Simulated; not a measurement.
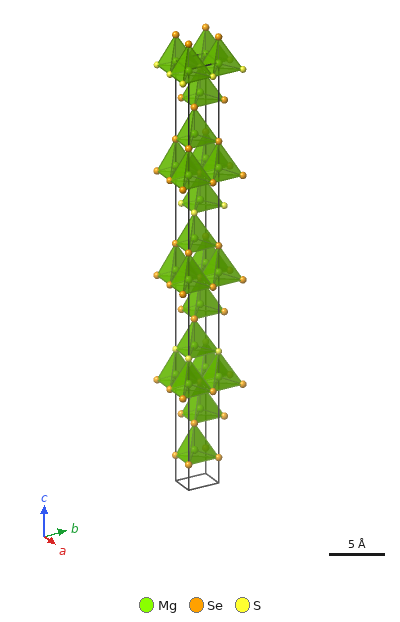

Figure 1. The structure (polyhedral view of the cell 3 times as large as that of the calculation, set on its symmetry axes, seen slightly off an axis; polyhedra are completed across the faces of the cell). An atom can appear more than once, as a periodic image.

Single-point calculation, with input and output: Mg4Se3S

System: Mg4Se3S (R3m, 8 atoms in the cell).
Method: DFT, r2SCAN, plane waves, PAW, no spin polarisation.

The structure derives from a Materials Project entry. The geometry comes from this level: r2SCAN. It belongs to a series of runs on one base structure; here: volume -6%.

## Output
```
basis.fft_grid_basis auto: the FFT boxes are laid along the combinations [[1, 0, -1], [0, 1, -1], [0, 0, 1]] of the cell's own vectors, 4.068, 4.068 and 13.508 Å long. The dense box has 30×30×100 points. Along the cell's own vectors, as sized, it would have 100×100×100, 11.11 times as many. Of the 6 symmetry operations that the crystal satisfies within crystal.symmetry.tolerance (time reversal apart; of a slab, those that keep its plane) the dense box along the cell's own vectors carries 6, and the one as laid loses 4 of those. basis.fft_grid_basis: typed keeps the cell's own vectors: state it where this run's energies or levels are differenced outside the engine with another run's, or held beside a run that keeps those vectors.
scf.n_extra_bands = 6 over 47 filled bands (N_el = 94.0): the run solves 53 bands
Engine: dft, aarch64-unknown-linux-gnu
Pseudopotentials: kind: paw
Pseudopotential: Mg, paw, valence charge 10, recommended cutoff 500 eV (meta_gga), Mg.paw
Pseudopotential: Se, paw, valence charge 16, recommended cutoff 500 eV (meta_gga), Se.paw
Pseudopotential: S, paw, valence charge 6, recommended cutoff 500 eV (meta_gga), S.paw
Functional definition: r2SCAN
  parameter k0 = 0.174
  parameter k1 = 0.065
  parameter a1 = 4.9479
  exchange = r2scan_x(k0 = k0, k1 = k1, a1 = a1)
  correlation = r2scan_c
Crystal: 8 atoms, lattice volume = 190.676 Å³
Basis set: ecut = 500 eV, 4867 PW (Γ), FFT grids on a1−a3, a2−a3, a3, exchange–correlation on 120×120×400 points (64 copies of the dense FFT grid, shifted against one another)
Bands: 53, of which v1, the nominal top of the filled ones, is band 47 counted from 1 (46 counted from 0)
Symmetry: 6 space group operations
Space group: R3m (ITA 160), of the structure as read, at distance tolerance 5.8e-5 Å
k-points: 32 of 216 (time reversal used)
Non-local potential: Mg, projectors of the file, l = 0: 3, l = 1: 2, l = 2: 1
Non-local potential: Se, projectors of the file, l = 0: 2, l = 1: 2, l = 2: 3, l = 3: 1
Non-local potential: S, projectors of the file, l = 0: 2, l = 1: 2, l = 2: 2
PAW form: soft (Blöchl's): semilocal exchange-correlation on the pseudo side does not see the compensation charge
PAW frozen core: Mg, regenerated for the run's functional (the file was generated under x = pbe(κ = 0.804, μ = 0.2195149727645171), c = pbe(β = 0.06672455060314922))
PAW frozen core: Se, regenerated for the run's functional (the file was generated under x = pbe(κ = 0.804, μ = 0.2195149727645171), c = pbe(β = 0.06672455060314922))
PAW frozen core: S, regenerated for the run's functional (the file was generated under x = pbe(κ = 0.804, μ = 0.2195149727645171), c = pbe(β = 0.06672455060314922))
PAW one-centre angular grid: Mg, 302 points (default); XC on 224 Gauss nodes
PAW one-centre angular grid: Se, 590 points (default); XC on 160 Gauss nodes
PAW one-centre angular grid: S, 302 points (default); XC on 160 Gauss nodes
Initial density: superposition of atomic densities (neutral atoms: chi_scale 0, normalization atom), corrected by the library's trained network
Initial wavefunctions: pseudopotential atomic-orbital guess
Functional: x = r2scan, c = r2scan; τ floored in thin density (d = 2e-4 eV/Å³)
SCF iter   1: F=—  HF=-25057.618365 eV  |F-HF|=—  |Δ(HF+E_count)|=         —  Δρ=5.66e-3  dr2=3.84e-2  dr2_τ=3.46e-2  ethr=1.77e-3  ⟨swp⟩=5.0  Hψ=5241  notcnv=0  defer=101
preconditioner: auto → Resta (q_TF=auto, 2.425 Å⁻¹)  ε∞=3.3  [insulator: Δε(μ)=3.655 eV  Ē_g=10.085 eV  n_scr=52 (ndim 8)  ℏωp=15.2 eV  f_vac=0.076  ε∞_Penn≈3.3]
SCF iter   2: F=—  HF=-25057.726398 eV  |F-HF|=—  |Δ(HF+E_count)|=   1.08e-1  Δρ=2.76e-3  dr2=1.18e-2  dr2_τ=2.44e-4  ethr=4.09e-5  ⟨swp⟩=3.0  Hψ=3668  notcnv=0  defer=128
SCF iter   3: F=—  HF=-25057.726132 eV  |F-HF|=—  |Δ(HF+E_count)|=   2.66e-4  Δρ=7.56e-4  dr2=1.45e-3  dr2_τ=3.25e-5  ethr=1.26e-5  ⟨swp⟩=2.0  Hψ=2601  notcnv=0  defer=128
SCF iter   4: F=—  HF=-25057.726169 eV  |F-HF|=—  |Δ(HF+E_count)|=   3.68e-5  Δρ=2.26e-4  dr2=9.89e-5  dr2_τ=4.08e-6  ethr=1.54e-6  ⟨swp⟩=2.1  Hψ=2303  notcnv=0  defer=128
SCF iter   5: F=—  HF=-25057.726192 eV  |F-HF|=—  |Δ(HF+E_count)|=   2.34e-5  Δρ=6.99e-5  dr2=1.18e-5  dr2_τ=2.12e-7  ethr=1.05e-7  ⟨swp⟩=2.0  Hψ=3020  notcnv=0  defer=67
SCF iter   6: F=—  HF=-25057.726195 eV  |F-HF|=—  |Δ(HF+E_count)|=   3.06e-6  Δρ=1.33e-5  dr2=3.85e-7  dr2_τ=1.35e-8  ethr=1.25e-8  ⟨swp⟩=3.0  Hψ=3145  notcnv=0  defer=95
SCF iter   7: F=-25057.726195 eV  HF=-25057.726195 eV  |F-HF|=8.66e-9  |Δ(HF+E_count)|=   2.11e-7  Δρ=3.32e-6  dr2=3.67e-8  dr2_τ=1.48e-9  ethr=1.06e-10  ⟨swp⟩=11.9  Hψ=8330  notcnv=0
SCF 1 converged in 7 iterations: F = -25057.726195 eV  dr2 = 3.67e-8
  greatest PAW one-centre occupation: 1.000 electrons in one spin orbital (limit 2), on the Mg atom at site 3 (counted from 0), in its partial waves of l = 0
SCF converged after 7 iterations
Free energy (F): -25057.726195 eV
Harris-Foulkes:  -25057.726195 eV  (|F-HF|=8.66e-9)
Internal energy: -25057.726195 eV  (E = F + TS)
E sigma→0 (E₀):  -25057.726195 eV
Fermi energy:    4.371054 eV
--- Per-component energies (eV) ---
  E_band       = -2733.738337
  E_kinetic    = 775.893621
  E_local      = -15527.206613  (includes V_loc(G=0)·N_el)
  E_nonlocal   = -1378.845518
  E_hartree    = 6747.989299
  E_xc         = -502.312742
  E_vxc        = -578.582177  (∫ρ·V_xc dr)
  E_paw        = -7566.475726  (= ΣΔE_a)
  E_vpaw       = 448.553246  (= ΣTr[D̂ρ^β])
  E_aug_tail   = -0.000626  (compensation charges beyond the density's cutoff)
  E_vtau       = 30.468666  (kinetic-family band-sum trace: ∫τ·v_τ [+ j·A + Jᵃ·Aᵃ] dr)
  E_ewald      = -7601.258980
  E_core_change = -5.508910  (= ΣΔE_core)
  E_smearing   = -0.000000  (= −TS)
  E_closure    = -0.000000  (closes the sum)
  Σ components = -25057.726195   (vs F -25057.726195, Δ=0.00e0)
--- Forces (eV/Å), atoms counted from 1 ---
  atom   1  Mg     0.00000000     0.00000000     0.03968387
  atom   2  Mg     0.00000000     0.00000000    -0.02597709
  atom   3  Mg     0.00000000     0.00000000    -0.02454181
  atom   4  Mg     0.00000000     0.00000000     0.01192215
  atom   5  Se    -0.00000000    -0.00000000     0.02128699
  atom   6  Se    -0.00000000    -0.00000000     0.02452535
  atom   7  Se    -0.00000000    -0.00000000     0.02612771
  atom   8  S     -0.00000000    -0.00000000    -0.07328303
  max |Σ_I F_I| component: 2.56e-4 eV/Å
--- Stress (GPa, compression-positive) ---
        3.634385       0.000000      -0.000000
        0.000000       3.634385       0.000000
       -0.000000       0.000000       3.654484
  P = ⅓ Tr σ = 3.6411 GPa (36.411 kbar)
--- Band table (eV; the first three rows and the last of 32) ---
  k-point 0: bands = ["-72.7670", "-72.6022", "-72.5597", "-72.5567", "-41.8580", "-41.8552", "-41.8552", "-41.8486", "-41.8486", "-41.8221", "-41.8196", "-41.8196", "-41.8130", "-41.8130", "-41.7787", "-41.7763", "-41.7763", "-41.7698", "-41.7698", "-37.8784", "-37.8639", "-37.8639", "-37.7054", "-37.7048", "-37.7048", "-37.6641", "-37.6641", "-37.6630", "-37.6623", "-37.6623", "-37.6530", "-7.9397", "-7.6171", "-7.6049", "-7.2317", "0.7912", "2.1294", "2.2242", "3.4318", "3.4318", "4.1016", "4.1016", "4.2019", "4.2158", "4.2158", "4.3711", "4.3711", "8.0129", "9.4293", "9.6184", "9.6755", "11.9477", "11.9477"]
  k-point 1: bands = ["-72.7670", "-72.6021", "-72.5597", "-72.5567", "-41.8580", "-41.8552", "-41.8551", "-41.8486", "-41.8485", "-41.8221", "-41.8195", "-41.8195", "-41.8130", "-41.8129", "-41.7787", "-41.7763", "-41.7762", "-41.7698", "-41.7697", "-37.8783", "-37.8644", "-37.8640", "-37.7056", "-37.7052", "-37.7049", "-37.6647", "-37.6643", "-37.6631", "-37.6627", "-37.6625", "-37.6529", "-7.7992", "-7.5232", "-7.4721", "-7.1584", "1.0179", "1.9592", "2.1926", "2.8863", "3.2670", "3.2679", "3.3573", "3.7134", "3.8461", "4.0905", "4.1214", "4.2358", "8.9901", "9.9007", "10.2467", "10.5004", "11.2382", "11.3579"]
  k-point 2: bands = ["-72.7670", "-72.6021", "-72.5597", "-72.5566", "-41.8579", "-41.8551", "-41.8549", "-41.8485", "-41.8484", "-41.8220", "-41.8194", "-41.8193", "-41.8130", "-41.8128", "-41.7786", "-41.7762", "-41.7760", "-41.7698", "-41.7696", "-37.8782", "-37.8652", "-37.8642", "-37.7067", "-37.7052", "-37.7052", "-37.6660", "-37.6646", "-37.6642", "-37.6628", "-37.6628", "-37.6528", "-7.4711", "-7.2704", "-7.2336", "-7.0235", "1.2368", "1.4143", "1.6671", "1.7551", "2.2315", "2.9774", "3.0099", "3.2857", "3.4639", "3.8171", "3.8537", "3.9734", "8.9389", "9.2102", "9.8645", "10.4285", "10.5713", "11.2502"]
  k-point 31: bands = ["-72.7670", "-72.6022", "-72.5597", "-72.5567", "-41.8580", "-41.8552", "-41.8552", "-41.8486", "-41.8486", "-41.8221", "-41.8196", "-41.8196", "-41.8130", "-41.8130", "-41.7787", "-41.7763", "-41.7763", "-41.7698", "-41.7698", "-37.8784", "-37.8639", "-37.8639", "-37.7054", "-37.7048", "-37.7048", "-37.6641", "-37.6641", "-37.6630", "-37.6623", "-37.6623", "-37.6530", "-7.8745", "-7.8181", "-7.3716", "-7.3298", "1.1239", "1.2195", "3.3971", "3.4321", "3.4321", "3.5142", "4.0870", "4.0870", "4.2454", "4.2454", "4.3557", "4.3557", "8.6476", "8.7908", "9.6029", "9.7179", "12.0276", "12.0276"]
```

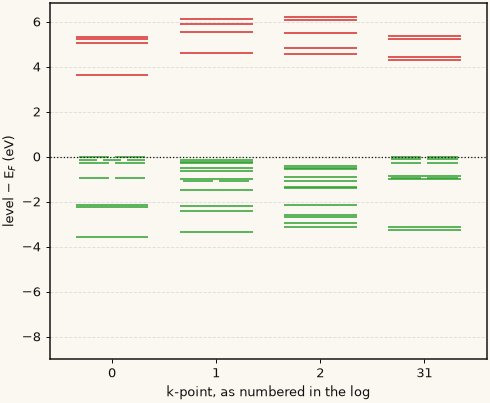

Figure 2. Kohn–Sham levels near the Fermi level (dotted) at the few k-points that the log prints; levels within 0.02 eV of each other stand side by side. Among these points the highest filled and lowest empty levels are 3.64 eV apart, which is the gap on the mesh.

The run was set up as follows.

## Input file
```yaml
crystal:
  lattice:
    - [2.0342113841, 1.1744524902, 13.301867792]
    - [-2.0342113841, 1.1744524902, 13.301867792]
    - [0.0, -2.3489049804, 13.301867792]
  atoms:
    - { symbol: Mg, position: [0.0025522543, 0.0025522543, 0.0025522543] }
    - { symbol: Mg, position: [0.2508448268, 0.2508448268, 0.2508448268] }
    - { symbol: Mg, position: [0.4991250237, 0.4991250237, 0.4991250237] }
    - { symbol: Mg, position: [0.7473366221, 0.7473366221, 0.7473366221] }
    - { symbol: Se, position: [0.9393782732, 0.9393782732, 0.9393782732] }
    - { symbol: Se, position: [0.1876531016, 0.1876531016, 0.1876531016] }
    - { symbol: Se, position: [0.4359393861, 0.4359393861, 0.4359393861] }
    - { symbol: S, position: [0.6871705124, 0.6871705124, 0.6871705124] }
kpoints:
  mp_grid: { grid: [6, 6, 6] }
hamiltonian:
  xc: r2scan
scf:
  occupations: { method: fixed }
  n_extra_bands: 6
output:
  forces: true
  stress: true
  eigenvalues: true
```

Command:
```bash
dft run input.yaml --threads 2 --pin off --max-ram 3686MiB --backend cpu --events-out ev --progress --plain --runs-dir out
```

## Summary

```tsv
quantity	value
outcome	converged
space group (tolerance 0.01 Å)	R3m (160)
electrons treated	94
free energy	−25057.7262 eV
Fermi energy	4.371 eV
gap on the k-point mesh	3.64 eV
pressure	3.64 GPa
largest force (length of the vector)	0.073 eV/Å
hardware	2 threads of Arm Neoverse V1, 24 GiB of memory available, shared host
wall time	32 s (CPU time 63 s)
peak memory	0.84 GiB
```
